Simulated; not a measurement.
# F_O in SrO (Fm-3m), charge 0, part 2 of 2

Aim: the structure, spin and electronic states of F_O in SrO (Fm-3m) with charge 0. The model is a cell of 54 host atoms with 1 O taken out and 1 F put in.

Plane-wave PAW DFT, r2SCAN; relaxation and single points of a defect supercell.

So far: The structure; Relaxing the atoms, r2SCAN.

## (2) Relaxing the atoms, r2SCAN (continued)

Level of this step: plane-wave PAW DFT, r2SCAN; relaxation of all atoms of a defect supercell; PAW set soft_1.

The steps of the relaxation:

| step | energy less that of the first step (eV) | largest force component (eV/Å) |
| --- | --- | --- |
| 1 | 0.0000 | 1.2411 |
| 2 | -0.2938 | 0.8768 |
| 3 | -0.6270 | 0.0735 |
| 4 | -0.6252 | 0.1130 |
| 5 | -0.6303 | 0.0135 |
| 6 | -0.6305 | 0.0112 |
| 7 | -0.6307 | 0.0075 |
| 8 | -0.6309 | 0.0086 |
| 9 | -0.6310 | 0.0132 |

Relaxation step 4 was tried and not accepted.

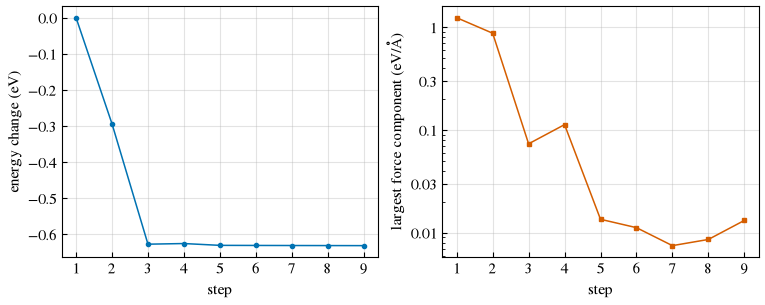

Energy and largest force along the relaxation.

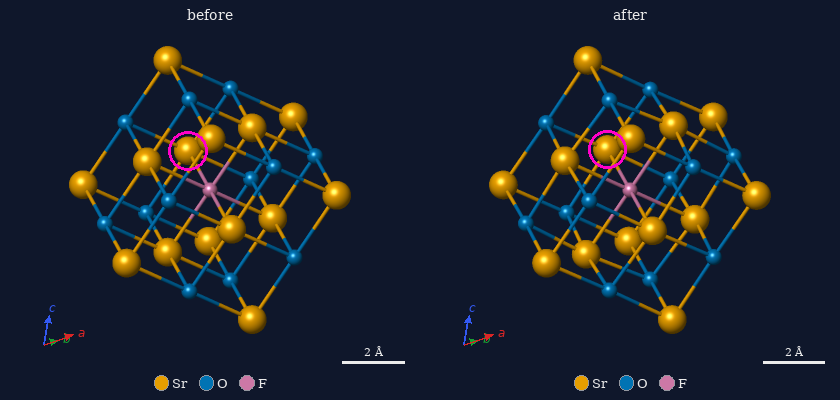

Before and after: the atoms that start within 5 Å of the centre. Sr33, which moves most, is ringed if it is among them.

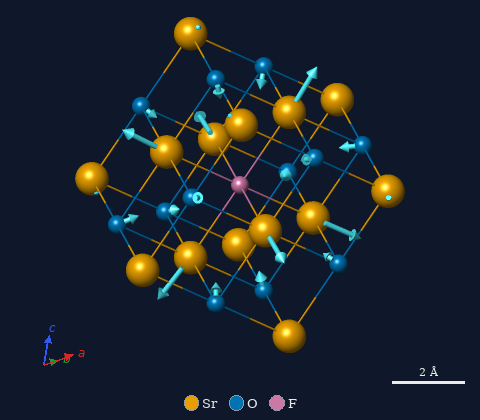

Displacements in the relaxation from the typed sites near the centre, exaggerated, the mean shift taken out; the longest in the cell stands for 0.10 Å.

The atoms that moved most (Å, from the sites as typed, ahead of the random displacement, the mean shift of all atoms taken out):

| atom | dx | dy | dz | length |
| --- | --- | --- | --- | --- |
| Sr33 | 0.097 | -0.005 | 0.000 | 0.097 |
| Sr43 | -0.097 | -0.002 | 0.007 | 0.097 |
| Sr27 | -0.001 | 0.004 | -0.092 | 0.092 |
| Sr49 | -0.007 | 0.004 | 0.091 | 0.091 |
| Sr31 | 0.004 | -0.090 | -0.004 | 0.090 |
| Sr45 | 0.003 | 0.089 | -0.003 | 0.089 |
| O50 | 0.030 | 0.019 | -0.003 | 0.036 |
| O16 | 0.005 | -0.020 | -0.028 | 0.035 |

The largest force component ends at 0.0132 eV/Å, within the tolerance of 0.02 eV/Å. The energy fell by 0.63 eV, counted from the randomly displaced start.

Neighbours of F52 at the end:

| atom | distance (Å) |
| --- | --- |
| Sr45 | 2.667 |
| Sr27 | 2.671 |
| Sr31 | 2.671 |
| Sr49 | 2.673 |
| Sr43 | 2.677 |
| Sr33 | 2.677 |
| O48 | 3.613 |
| O54 | 3.614 |
| O16 | 3.615 |
| O50 | 3.615 |
| O46 | 3.616 |
| O10 | 3.616 |
| O38 | 3.616 |
| O34 | 3.616 |
| O40 | 3.619 |
| O22 | 3.620 |

## (3) Single point

The relaxed structure is kept and the sampling changed to a 2×2×2 shifted mesh. This run also reports how far each state near the gap is spread, and the spin density at the nuclei.

The sampling is now a 2×2×2 shifted mesh.

Input file q0_M1.point/input.yaml:

```yaml
crystal:
  checkpoint: "../q0_M1.relax.run"
  host: checkpoint
basis:
  ecutwfc: 500
  xc_grid: 2
hamiltonian:
  xc: r2scan
  pseudopotentials: { kind: paw, paw: { folder: soft_1 } }
kpoints:
  mp_grid: { grid: [2, 2, 2], shift: [0.5, 0.5, 0.5] }
magnetization:
  spin_polarized: true
  initial_magnetization: 1
  spin_locking: { lock_magnetization: hard }
scf:
  occupations: { method: fermi_dirac, width: 0.01 }
  max_iter: 60
output:
  forces: true
  eigenvalues: true
  charged_corrections:
    epsilon: 3.86
    static_epsilon: 21.43
    defect_position: [0.666667, 0.666667, 0.333333]
  eigenstates: { localisation: true }
  populations: true
  efg: {}
checkpoint:
  read: "../q0_M1.relax.run"
  write: "../q0_M1.point.run"
  compress: false
  write_wavefunctions: false
  write_every: 100000
```

Command:

```console
dft run input.yaml --threads 4 --pin off --max-ram 15073MiB --backend cpu --events-out ev --progress --plain --runs-dir out
```

Numbers of over 12 decimals in the logs are rounded to 6 here.

Output:

```text
[...]
crystal.checkpoint: the structure is that of <dir>, a `relax` run, at its step 9: its result, under r2scan at a charge of 0 e; 54 atoms read, 0 with a starting moment; crystal.structure_sha256 for this input is
Sr: output.efg is read without spin–orbit coupling, which moves field gradients at and beside such atoms by some per cent and up to a factor of two; PAW files take it under magnetization.noncollinear and magnetization.spin_orbit
[...]
Crystal: 54 atoms, lattice volume = 927.516 Å³
Basis set: ecut = 500 eV, 23505 PW (Γ), exchange–correlation on 160×160×160 points (8 copies of the dense FFT grid, shifted against one another)
Bands: 271, of which v1, the nominal top of the filled ones, is band 217 counted from 1 (216 counted from 0)
Symmetry: 1 space group operations
[...]
k-points: 4 of 8 (time reversal used)
[...]
Stability of the state it starts from, as read at its close in the collinear treatment: not read, because the mixer in use, unlike msr1, does not test its closes by its own steps (another_mixer); its run was given moments
Starting moments: Σ|m| = 1 μB on 54 of 54 sites; this step starts from the density that it was given
[...]
SCF iter  10: F=-111671.089391 eV  HF=-111671.089391 eV  |F-HF|=2.60e-9  |Δ(HF+E_count)|=   2.99e-8  Δρ=6.92e-7 (↑6.92e-7 ↓6.87e-7)  dr2=7.63e-9  dr2_τ=2.39e-10  dr2_m=3.64e-11  M=1.000 μB ∫|m|=1.144 μB  ethr=9.11e-12  ⟨swp⟩=3.6  Hψ=5849  notcnv=0
SCF 1 converged in 10 iterations: F = -111671.089391 eV  dr2 = 7.63e-9
[...]
this state was not tested for a lower state beside it, because the mixer in use, unlike msr1, does not test its closes by its own steps (another_mixer; see scf.mixing.algorithm and scf.lower_state_search)
SCF converged after 10 iterations
Magnetization: 1.0000 μB (217.0000 up, 216.0000 down)
Absolute magnetization: 1.1382 μB (∫|ρ↑−ρ↓|, with the PAW one-centre terms)
[...]
Per-site moments (μB) at R_I (Å): [(0.00987366, 1.061755), (-0.00130099, 1.024389), (0.00989416, 1.062666), [... 51 left out ...]
Free energy (F): -111671.089391 eV
[...]
Internal energy: -111671.086644 eV  (E = F + TS)
E sigma→0 (E₀):  -111671.088017 eV
Entropy (-TS):   -0.002747 eV (-0.051 meV/atom)
Fermi energy:    11.653618 (↑ 11.757852, ↓ 9.508745) eV
[...]
--- Forces (eV/Å), atoms counted from 1 ---
  atom   1  Sr     0.01641060    -0.03802195     0.02381731
  atom   2  O     -0.00906730     0.02428407    -0.01588085
  [... 13 atoms left out ...]
  atom  16  O     -0.03307067    -0.01088942     0.04300421
  [... 10 atoms left out ...]
  atom  27  Sr     0.01310837    -0.03664348     0.02493345
  [... 3 atoms left out ...]
  atom  31  Sr    -0.04429205     0.01613390     0.04339045
  [... 1 atom left out ...]
  atom  33  Sr    -0.05741285     0.04988653    -0.01081027
  [... 4 atoms left out ...]
  atom  38  O     -0.01047788    -0.01502227     0.02021386
  [... 4 atoms left out ...]
  atom  43  Sr     0.05812084     0.02809434    -0.06581565
  [... 1 atom left out ...]
  atom  45  Sr    -0.02784567    -0.01040470     0.03453311
  [... 3 atoms left out ...]
  atom  49  Sr     0.06571215    -0.04355824    -0.02210023
  [... 2 atoms left out ...]
  atom  52  F      0.00200188    -0.00483181     0.00222953
  [... 1 atom left out ...]
  atom  54  O      0.00071476     0.02796263    -0.02302624
  max |Σ_I F_I| component: 5.53e-3 eV/Å
--- PAW observables at the nuclei: V_zz in 10²¹ V/m², potentials from the cell's mean, atoms counted from 1 ---
  [... 30 lines on atoms farther from the defect left out ...]
  atom  16  O  V_zz =    +0.414345   η = 0.2818   by run symmetry: allowed
            electrostatic potential = -625.916607 V   contact ρ = 2155.783667 e/Å³   contact ρ_s (e/Å³): all electrons -0.009949, valence -0.015071
  [... 20 lines on atoms farther from the defect left out ...]
  atom  27  Sr V_zz =    +6.027914   η = 0.0285   by run symmetry: allowed
[...]
atom  31  Sr V_zz =    +6.084999   η = 0.0386   by run symmetry: allowed
[...]
atom  33  Sr V_zz =    +5.982373   η = 0.0444   by run symmetry: allowed
[...]
atom  38  O  V_zz =    +0.439881   η = 0.1877   by run symmetry: allowed
[...]
atom  43  Sr V_zz =    +5.962073   η = 0.0047   by run symmetry: allowed
[...]
atom  45  Sr V_zz =    +6.060045   η = 0.0251   by run symmetry: allowed
[...]
atom  49  Sr V_zz =    +6.080032   η = 0.0153   by run symmetry: allowed
[...]
atom  52  F  V_zz =    +0.045766   η = 0.4250   by run symmetry: allowed
[...]
atom  54  O  V_zz =    +0.411244   η = 0.3224   by run symmetry: allowed
[...]
--- Band table (eV; the first three rows and the last of 8) ---
[...]
[... further k-points left out ...]
--- Löwdin populations: 54 sites ---
  site symbol       q [e]    m [muB]
     0     Sr      8.3310     0.0010
     1      O      7.3733    -0.0023
  [... 13 atoms left out ...]
    15      O      7.3739    -0.0021
  [... 10 atoms left out ...]
    26     Sr      8.3161     0.0009
  [... 3 atoms left out ...]
    30     Sr      8.3160     0.0009
  [... 1 atom left out ...]
    32     Sr      8.3165     0.0009
  [... 4 atoms left out ...]
    37      O      7.3727    -0.0021
  [... 4 atoms left out ...]
    42     Sr      8.3165     0.0009
  [... 1 atom left out ...]
    44     Sr      8.3160     0.0009
  [... 3 atoms left out ...]
    48     Sr      8.3162     0.0009
  [... 2 atoms left out ...]
    51      F      7.7800    -0.0003
  [... 1 atom left out ...]
    53      O      7.3734    -0.0021
  spilling = 0.019983 (of n_electrons = 433.000000)
```

The job ended after 5 min (4 threads of Arm Neoverse V2, shared host; peak memory 6.5 GiB; 18 min of CPU time).

Under r2SCAN at a 2×2×2 shifted mesh the largest force component on this structure is 0.07 eV/Å.

From eigenstates.tsv, first k-point; energies on the run's zero. The participation number counts the atoms that a state is spread over, of 54; bands count from 0.

| spin | band | energy (eV) | occupation | participation | largest share on | share |
| --- | --- | --- | --- | --- | --- | --- |
| down | 210 | 7.361 | 1.00 | 21.1 | O26 | 0.07 |
| down | 211 | 7.376 | 1.00 | 19.4 | O6 | 0.09 |
| down | 212 | 7.379 | 1.00 | 19.9 | O18 | 0.10 |
| down | 213 | 7.383 | 1.00 | 18.2 | O6 | 0.09 |
| down | 214 | 7.457 | 1.00 | 21.1 | O28 | 0.07 |
| down | 215 | 7.459 | 1.00 | 20.8 | O6 | 0.07 |
| down | 216 | 11.794 | 0.00 | 49.1 | Sr13 | 0.03 |
| down | 217 | 11.814 | 0.00 | 49.3 | Sr37 | 0.03 |
| down | 218 | 11.834 | 0.00 | 49.1 | Sr5 | 0.03 |
| down | 219 | 12.281 | 0.00 | 48.9 | Sr13 | 0.03 |
| down | 220 | 12.296 | 0.00 | 48.9 | Sr21 | 0.03 |
| up | 211 | 7.377 | 1.00 | 19.4 | O6 | 0.09 |
| up | 212 | 7.380 | 1.00 | 19.9 | O18 | 0.10 |
| up | 213 | 7.384 | 1.00 | 18.2 | O6 | 0.09 |
| up | 214 | 7.459 | 1.00 | 21.2 | O28 | 0.07 |
| up | 215 | 7.461 | 1.00 | 20.8 | O6 | 0.07 |
| up | 216 | 11.744 | 0.79 | 49.1 | Sr13 | 0.03 |
| up | 217 | 11.773 | 0.18 | 49.3 | Sr37 | 0.03 |
| up | 218 | 11.795 | 0.02 | 49.1 | Sr5 | 0.03 |
| up | 219 | 12.232 | 0.00 | 48.9 | Sr13 | 0.03 |
| up | 220 | 12.255 | 0.00 | 48.9 | Sr21 | 0.03 |
| up | 221 | 12.274 | 0.00 | 47.6 | F52 | 0.06 |

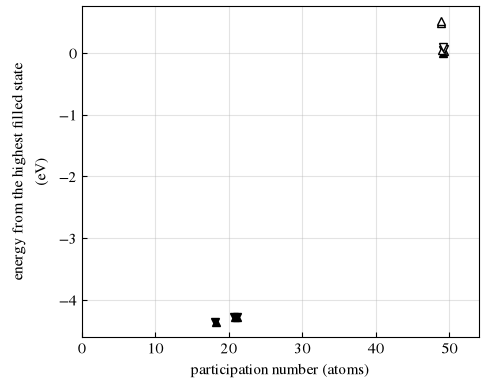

States next to the filling edge at the first k-point: energy against spread. Filled marks are occupied, open marks empty; triangles up and down are the spins.

Valence electrons by atom (Löwdin), nearest atoms first, with the excess over far atoms of the same element, which can also hold differences between inequivalent host sites (the log counts sites from 0):

| atom | distance from the centre (Å) | electrons | excess |
| --- | --- | --- | --- |
| F52 | 0.00 | 7.780 | - |
| Sr45 | 2.67 | 8.316 | -0.015 |
| Sr49 | 2.67 | 8.316 | -0.015 |
| Sr31 | 2.67 | 8.316 | -0.015 |
| Sr27 | 2.67 | 8.316 | -0.015 |
| Sr33 | 2.67 | 8.317 | -0.014 |
| Sr43 | 2.68 | 8.316 | -0.014 |
| O54 | 3.61 | 7.373 | 0.000 |

The atoms' spheres hold 0.23 of the 1 μB, none over 0.02 μB.

Contact couplings A = (2/3) μ0 ge μB gN μN ρs / (2S h), for each element's most abundant magnetic isotope:

| atom | isotope | distance from the centre (Å) | contact spin density (e/Å³) | A (MHz) |
| --- | --- | --- | --- | --- |
| Sr5 | 87Sr | 7.74 | -0.0802 | 2.3 |
| Sr13 | 87Sr | 5.76 | -0.0793 | 2.3 |
| Sr47 | 87Sr | 5.77 | -0.0792 | 2.3 |
| Sr21 | 87Sr | 5.76 | -0.0789 | 2.3 |
| Sr33 | 87Sr | 2.67 | -0.0770 | 2.2 |
| Sr43 | 87Sr | 2.68 | -0.0770 | 2.2 |
| Sr49 | 87Sr | 2.67 | -0.0762 | 2.2 |
| Sr27 | 87Sr | 2.67 | -0.0760 | 2.2 |
| Sr31 | 87Sr | 2.67 | -0.0759 | 2.2 |
| Sr45 | 87Sr | 2.67 | -0.0757 | 2.2 |

From the caveats of place-levels on the r2SCAN run of this state at a 2×2×2 shifted mesh, each cut to its opening words:

- charge 0 (1 μB): a band-filling correction moves a carrier to the host's band edge, which changes its energy by -0.129 eV
- charge 0 (1 μB): its alignment with the host at atomic sites is doubtful: the cell is too small to show whether the defect's potential has decayed: take a larger one
- charge 0 (1 μB): its moments are held at its close (magnetization.spin_locking), by a field of 0.098 eV a Bohr magneton, and its energy and levels are of the state that this [...]
- charge 0 (1 μB): flagged: stability check not made

## (4) Outcome

```yaml
charge: 0
total_moment: 1.00 μB, locked in the input
energy_gained_in_the_first_finished_relaxation_of_this_state_as_set_up: 0.63 eV, from the randomly displaced start
largest_displacement_from_the_ideal_sites: 0.10 Å
neighbours_of_f52: Sr 2.67, Sr 2.67, Sr 2.67, Sr 2.67, Sr 2.68, Sr 2.68 Å
move_of_f52_off_its_site: 0.00 Å
states_at_the_filling_edge: filled in part
```

At charge 0 the cell relaxes by 0.63 eV from its start (a figure that depends in part on that start) in its first finished relaxation; after the last one (r2SCAN) atoms stand up to 0.10 Å from the ideal sites. place-levels (r2SCAN) holds charge 0 at 1 μB, and puts (+1/0) at 3.83 eV (with band filling) and (0/−1) at 3.85 eV (with band filling) above the valence top, with a gap of 3.80 eV. The energy fell by 0.631 eV from the randomly displaced start; against the sites as typed, Sr33 ends farthest off, by 0.10 Å, once the mean shift is taken out. Under r2SCAN at a 2×2×2 shifted mesh, some levels at the filling edge are filled in part, under a smearing of 0.01 eV. Under r2SCAN at a 2×2×2 shifted mesh, the place-levels run that reads this state adds a band-filling term of -0.13 eV, which it does where it finds carriers beyond a band edge of the host. Under r2SCAN the spin or a carrier reads as spread out; as far as it is, those hyperfine couplings shrink as the cell grows and aren't those of a centre alone. Keep in mind: r2SCAN makes the gap too small and tends to spread out bound carriers.

[Logs are printed without paths, hosts, clocks, repeated set-up lines and the standing remarks that a program may print on its own settings, such as how far it seeks lower states.]

[Hosts, paths, dates, database ids (printed as entryN), source tags and the programs' standing remarks are cut or masked in the printed files.]

[A defect's name tells the site on which it was built; relaxed atoms can leave that site.]

[For some hosts the program warned that the k-mesh of the response run may be too coarse for force constants and the static dielectric constant; such warnings are not shown here.]
